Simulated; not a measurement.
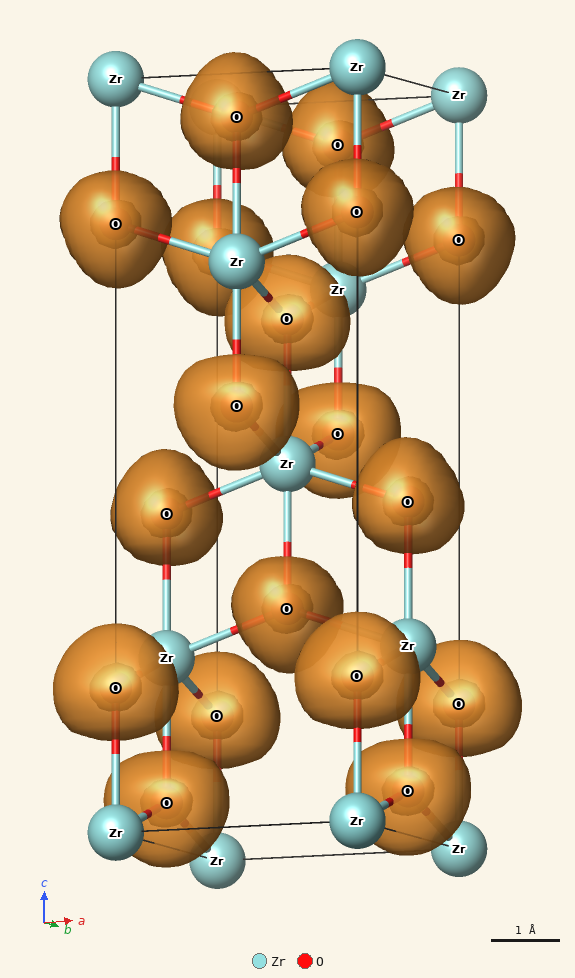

The picture shows: ZrO₂. Isosurface of the ELF at 0.7 (orange), seen at an oblique angle. Only the valence region is drawn (cores and ρ < 0.01 e/Å³ removed). Sticks mark near contacts.

Space group I4₁/amd; a structure from a database of computed crystals, not necessarily the ambient phase; changed on purpose from its base cell (shift of O3 along [0 0 1], its symmetry partners moved alike: +0.100 A in the relaxed cell; c/a of the conventional cell at fixed volume 2.8938); not relaxed (largest force 0.6 eV/Å).

Computed with DFT PBEsol, scalar-relativistic, plane waves, PAW.

```yaml
crystal:
  lattice:
    - [3.88963, 0.00000, 0.00000]
    - [0.00000, 3.88963, 0.00000]
    - [0.00000, 0.00000, 11.25580]
  atoms:
    - { symbol: Zr, position: [0.00000, 0.00000, 0.00000] }
    - { symbol: Zr, position: [0.50000, 0.50000, 0.50000] }
    - { symbol: Zr, position: [0.00000, 0.50000, 0.25000] }
    - { symbol: Zr, position: [0.50000, 0.00000, 0.75000] }
    - { symbol: O, position: [0.00000, 0.00000, 0.80799] }
    - { symbol: O, position: [0.50000, 0.50000, 0.30799] }
    - { symbol: O, position: [0.00000, 0.00000, 0.19201] }
    - { symbol: O, position: [0.50000, 0.50000, 0.69201] }
    - { symbol: O, position: [0.00000, 0.50000, 0.44201] }
    - { symbol: O, position: [0.50000, 0.00000, 0.94201] }
    - { symbol: O, position: [0.00000, 0.50000, 0.05799] }
    - { symbol: O, position: [0.50000, 0.00000, 0.55799] }
```

**What do the ELF domains correspond to?**

The ELF exceeds this value in eight regions wrapped around O (the valence shell of each), counted in one cell of 12 atoms. Any copies at cell faces, edges or corners count once. Along the contacts the grid gives the following. Zr–O (2.05 Å): the ELF peaks at about 0.80 in the valence shell of O, 0.6 Å from its nucleus, and drops to about 0.25 between the two atoms (no shared electron pair shows on this line). Zr–O (2.16 Å): the ELF peaks at about 0.85 in the valence shell of O, 0.6 Å from its nucleus, and drops to about 0.20 between the two atoms: no shared electron pair shows on this line.

**Does the calculation make it a metal, or give it a gap?**

It is gapped, with a Kohn–Sham gap of 4.2 eV on the k-point mesh, an upper bound to the gap of this method.

Cost: the PBEsol single point behind this (6 atoms in its input) needed 15 s (wall time) on 2 threads of Arm Neoverse N1, with a peak memory of 0.51 GiB. Launch command: `dft run input.yaml --threads 2 --pin off --max-ram 4096MiB --backend cpu --events-out ev --progress --plain --runs-dir out`. The host was shared, so the time is rough. The program was a development build.
